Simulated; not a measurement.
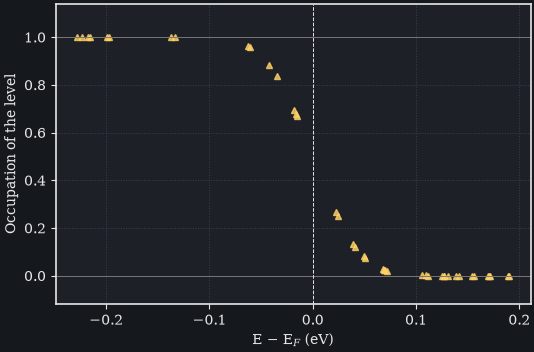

Occupations of the one-electron levels of the k mesh against their energy, from a run on NiO, space group Fm-3m (No. 225), 2 atoms in the cell, with the program.

Name the smearing function and its width.

Gaussian smearing with a width of 0.05 eV. The occupations stay between 0 and 1 and die off fast, as an error function; the slope at the Fermi level is 1/(√π × width).

The run behind this (2 atoms in its input) took 3.6 s of wall time on 4 threads of AMD EPYC 9R45 (Zen 5), with a peak memory of 0.54 GiB. The host was shared, and the program was a development build.
